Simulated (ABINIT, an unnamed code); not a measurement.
# Excitons of KF (Carobbiite): kernels and approximations, part 3 of 3

Aim: follow the lowest exciton of KF (Carobbiite) as the mesh is refined.

ABINIT 10.8.3.22 (patched build) and the unnamed code; LDA and many-body steps on it, plane waves. Known limits of the many-body steps: not at the basis limit; coarse k mesh; bindings not settled in the k mesh.

So far. Step 13 (Empty states on the mesh, 8×8×8 mesh, 22 bands): On this mesh the gap is 5.855 eV.

## (14) Denser, shifted k mesh (8×8×8)

This step: Bethe-Salpeter equation on LDA with a scissors shift, plane waves, norm-conserving pseudopotentials.

run.abi

```
acell 3*1.0 Angstrom
rprim 
  0.000000000000 2.671850000000 2.671850000000
  2.671850000000 0.000000000000 2.671850000000
  2.671850000000 2.671850000000 0.000000000000
ntypat 2
znucl 19 9
natom 2
typat 1 2
xred 
  0.000000000000 0.000000000000 0.000000000000
  0.500000000000 0.500000000000 0.500000000000
pp_dirpath "pseudos"
pseudos "K.upf, F.upf"
ecut 36
ngkpt 8 8 8
nshiftk 1
shiftk 0.11 0.21 0.31
kptopt 3
chksymbreak 0
istwfk *1
occopt 1
irdwfk 1
optdriver 99
bs_calctype 1
mbpt_sciss 4.138 eV
bs_loband 6
nband 12
bs_exchange_term 1
bs_coulomb_term 21
bs_coupling 0
bs_algorithm 2
bs_freq_mesh 0 16 0.1 eV
zcut 0.15 eV
ecuteps 3
ecutwfn 18
inclvkb 2
mdf_epsinf 2.02
irdden 1
bs_haydock_niter 300
bs_haydock_tol -0.02 0
indata_prefix "in"
outdata_prefix "out"
tmpdata_prefix "tmp"
```

Run with:

```console
$ abinit run.abi > log
```

Numbers of over 12 decimals in the logs are rounded to 6 here.

Output:

```text
.Version 10.8.3.22 of ABINIT. v10.8.2 released Aug 2026.

 Symmetries : space group Fm -3 m (#225); Bravais cF (face-center cubic)
[... echo of the input left out ...]
== DATASET  1 ==================================================================
-   mpi_nproc: 1, omp_nthreads: -1 (-1 if OMP is not activated)

--- !DatasetInfo
iteration_state: {dtset: 1, }
dimensions: {natom: 2, nkpt: 512, mband: 12, nsppol: 1, nspinor: 1, nspden: 1, mpw: 953, }
cutoff_energies: {ecut:  18.0, pawecutdg:  -1.0, }
[...]
0.1000   1.4600   0.0002   1.3183   0.0001   1.4263   0.0001
   0.2000   1.4602   0.0003   1.3184   0.0001   1.4265   0.0003
[...]
0.8000   1.4636   0.0014   1.3194   0.0004   1.4292   0.0011
   0.9000   1.4646   0.0016   1.3197   0.0005   1.4299   0.0012

== END DATASET(S) ==============================================================
================================================================================

 -outvars: echo values of variables after computation  --------
           etotal      0.0000000000E+00
            nband          12
             nkpt         512
          spgroup         225
 [... the other variables as echoed above ...]

 Calculation completed.
```

Numbers from this step:

| Quantity | Value |
| --- | --- |
| direct gap of the transition levels | 9.994 eV |
| transitions in the window | 6144 |
| Coulomb term of one mesh cell | 0.7500 eV |

## (15) First band above the last

run.abi: that of step 14 with these lines changed.

```diff
@@ -15,6 +15,6 @@
 ecut 36
-ngkpt 8 8 8
+ngkpt 4 4 4
 nshiftk 1
-shiftk 0.11 0.21 0.31
-kptopt 3
+shiftk 0 0 0
+kptopt 1
 chksymbreak 0
@@ -26,17 +26,14 @@
 mbpt_sciss 4.138 eV
-bs_loband 6
-nband 12
+bs_loband 11
+nband 10
 bs_exchange_term 1
-bs_coulomb_term 21
+bs_coulomb_term 11
 bs_coupling 0
-bs_algorithm 2
-bs_freq_mesh 0 16 0.1 eV
+bs_algorithm 1
+bs_freq_mesh 0 13 0.1 eV
 zcut 0.15 eV
-ecuteps 3
+ecuteps 3.6
 ecutwfn 18
 inclvkb 2
-mdf_epsinf 2.02
-irdden 1
-bs_haydock_niter 300
-bs_haydock_tol -0.02 0
+irdscr 1
 indata_prefix "in"
```

Run with:

```console
$ abinit run.abi > log
```

Output:

```text
.Version 10.8.3.22 of ABINIT. v10.8.2 released Aug 2026.

 Symmetries : space group Fm -3 m (#225); Bravais cF (face-center cubic)
================================================================================
 Values of the parameters that define the memory need of the present run
     intxc =       0    ionmov =       0      iscf =       7    lmnmax =       6
     lnmax =       6     mgfft =      30  mpssoang =       3    mqgrid =    3001
     natom =       2  nloc_mem =       1    nspden =       1   nspinor =       1
    nsppol =       1      nsym =      48    n1xccc =    2501    ntypat =       2
    occopt =       1   xclevel =       1
-    mband =          10        mffmem =           1         mkmem =           8
       mpw =         960          nfft =       27000          nkpt =           8
================================================================================
  Rough estimation (10% accuracy) of disk space for files :
================================================================================

--------------------------------------------------------------------------------
------------- Echo of variables that govern the present computation ------------
--------------------------------------------------------------------------------
 -outvars: echo values of preprocessed input variables --------
            acell      1.8897261259E+00  1.8897261259E+00  1.8897261259E+00 Bohr

     bs_algorithm           1
     bs_freq_mesh      0.00000000E+00  4.77741188E-01  3.67493222E-03 Hartree
        bs_loband          11
      chksymbreak           0
             ecut      1.80000000E+01 Hartree
          ecuteps      3.60000000E+00 Hartree
          ecutwfn      1.80000000E+01 Hartree
-          fftalg         112
           irdscr           1
[...]
8)    -2.50000000E-01  5.00000000E-01  2.50000000E-01       0.09375

 Together with 48 symmetry operations and time-reversal symmetry
 yields    64 points in the full Brillouin Zone.

 vcoul_init : cutoff-mode = AUXILIARY_FUNCTION
 q-points for optical limit:   1
     1)      0.000010    0.000020    0.000030
 setmesh: FFT mesh size selected  =    20x   20x   20
          total number of points  =         8000

 ==== Fundamental parameters for the solution of the Bethe-Salpeter equation: ====
 Algorithm: Direct diagonalization.
 Dimension of the v, W matrices,  npweps  = 65
 Cutoff for the wavefunctions,    npwwfn  = 941
 Number of k-points in the IBZ,   nkibz   = 8
 Highest empty band included,     nband   = 10
 === Spin UP ===
 Number of resonant transitions          0
 Lowest occupied state                   11
 Highest occupied state                  8
 Lowest unoccupied state                 9
 Highest unoccupied state                10
 Minimum frequency [eV]           Emin    =   0.00
 Maximum frequency [eV]           Emax    =  13.00
 Frequency step [eV]              dE      =   0.10
 Lorentzian broadening [eV]       eta     =   0.15
 RPA L0 with KS energies and KS wavefunctions
 Scissors operator energy [eV] =          4.14
 Local fields effects (v term) included
 Excitonic effects (W term) included
 Full W_GG' included
 W is read from an external SCR file
 Resonant-only calculation (Hermitian case)

 Calculating epsilon_Macro(q-->0,w), along the following directions:
 q = (  0.927898  0.000000  0.000000) [r.l.u.]
 q = (  0.000000  0.927898  0.000000) [r.l.u.]
 q = (  0.000000  0.000000  0.927898) [r.l.u.]
 q = (  0.000000  0.803584  0.803584) [r.l.u.]
 q = (  0.803584  0.000000  0.803584) [r.l.u.]
 q = (  0.803584  0.803584  0.000000) [r.l.u.]
 Number of electrons calculated from density =   15.9806; Expected =   16.0000
 average of density, n =  0.062077
 r_s =    1.5667
 omega_plasma =   24.0337 [eV]

. Writing resonant excitonic Hamiltonian on file out_BSR; file size=   0.00 [Gb].

--- !ERROR
message: |
    Wrong number of transitions: my_hsize= 0

--- from the log ---
Wrong number of transitions: my_hsize= 0
```

The run stopped with an error.

The program's words: Wrong number of transitions: my_hsize= 0

The fault put into this input: a window without a filled band.

## (16) The runs together

| run | mesh | transitions | broadening (eV) | direct gap (eV) | lowest state (eV) | binding (eV) | mesh cell's term (eV) | tallest peak (eV) | height |
| --- | --- | --- | --- | --- | --- | --- | --- | --- | --- |
| excitons | 4×4×4 | 768 | 0.15 | 9.960 | 8.172 | 1.788 | 1.559 | 8.20 | 2.85 |
| triplet (no exchange term) | 4×4×4 | 384 | 0.15 | 9.960 | 8.159 | 1.801 | 1.559 | - | - |
| beyond Tamm-Dancoff | 4×4×4 | 384 | 0.15 | 9.960 | 8.190 | 1.770 | 1.559 | 8.20 | 2.53 |
| RPA with local fields (no direct term) | 4×4×4 | 768 | 0.15 | 9.960 | - | - | - | 14.00 | 2.52 |
| model screening | 4×4×4 | 768 | 0.15 | 9.960 | - | - | 1.500 | 9.40 | 2.74 |
| denser, shifted k mesh (6×6×6) | 6×6×6 | 2592 | 0.15 | 10.020 | - | - | 1.000 | 8.40 | 4.71 |
| denser, shifted k mesh (8×8×8) | 8×8×8 | 6144 | 0.15 | 9.994 | - | - | 0.750 | 8.40 | 4.78 |

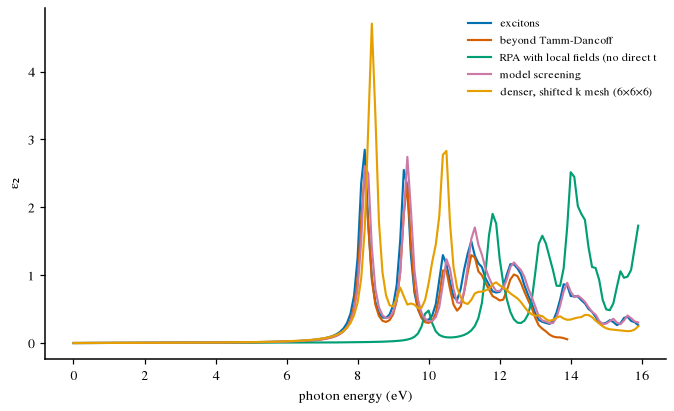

The spectra of the runs.

## (17) Summary of results

- excitons: lowest state 8.172 eV (not settled in the k mesh)
- triplet (no exchange term): lowest state 8.159 eV (not settled in the k mesh)
- beyond Tamm-Dancoff: lowest state 8.190 eV (not settled in the k mesh)
- RPA with local fields (no direct term): tallest peak 14.0 eV
- model screening: tallest peak 9.4 eV
- denser, shifted k mesh (6×6×6): tallest peak 8.4 eV
- denser, shifted k mesh (8×8×8): tallest peak 8.4 eV

**Reading.** On the 4×4×4 mesh the lowest exciton lies at 8.172 eV, 1.788 eV below the direct gap; one cell of the mesh carries a screened Coulomb term of 1.56 eV, so this binding is not shown settled. Triplet (no exchange term), against «excitons (4×4×4)»: the lowest state moves by −0.014 eV (keys changed: nband, bs_exchange_term and bs_freq_mesh). Triplets are dark. Beyond Tamm-Dancoff, against «excitons (4×4×4)»: the lowest state moves by +0.018 eV (keys changed: nband, bs_coupling and bs_freq_mesh). RPA with local fields (no direct term), against «excitons (4×4×4)»: the tallest peak goes from 8.20 eV to 14.00 eV (keys changed: bs_coulomb_term, bs_algorithm, bs_haydock_niter and bs_haydock_tol). Model screening, against «excitons (4×4×4)»: the tallest peak goes from 8.20 eV to 9.40 eV (keys changed: bs_coulomb_term, bs_algorithm, irdscr, mdf_epsinf, irdden, bs_haydock_niter and bs_haydock_tol). Denser, shifted k mesh (6×6×6), against «model screening (4×4×4)»: the tallest peak goes from 9.40 eV to 8.40 eV (keys changed: ngkpt, shiftk, kptopt and ecuteps). Denser, shifted k mesh (8×8×8), against «denser, shifted k mesh (6×6×6)»: the tallest peak stays (keys changed: ngkpt). For «beyond Tamm-Dancoff» the program prints the energy to 0.01 eV alone, so further digits and smaller shifts mean nothing. A rigid shift treats all transitions alike. In the G0W0 table the openings from the upper filled bands to the empty bands at the same k run from +4.14 to +5.50 eV (median +5.50), where the shift is +4.14 eV, so peaks stand off by such differences. Lines within a few meV of each other can be one level split by numerical noise, or distinct levels. Screening is static and electronic alone, and only transitions inside the band window count. The 4×4×4 mesh is coarse for this cell, which bears on the long-range parts of exchange and screening.

[Paths, hosts, dates, memory and timing lines, banners, echoed tables and standing remarks are left out of the program output.]

[Logs are printed without paths, hosts, clocks, repeated set-up lines and the standing remarks that a program may print on its own settings, such as how far it seeks lower states.]

[Runs of the session that timed out or met a known fault of the program may be left out.]

[Hosts, paths, dates, database ids (printed as entryN), source tags and the programs' standing remarks are cut or masked in the printed files.]

[G0W0 gaps are taken among the corrected bands and points alone; a level outside them can change the order at an edge.]

[Where the unnamed code stands beside ABINIT at settings called matched, ABINIT's density can come from a denser mesh and the files from another edition; pairs whose starting gaps differed by over 0.03 eV were left out, so agreement reads better than it is.]
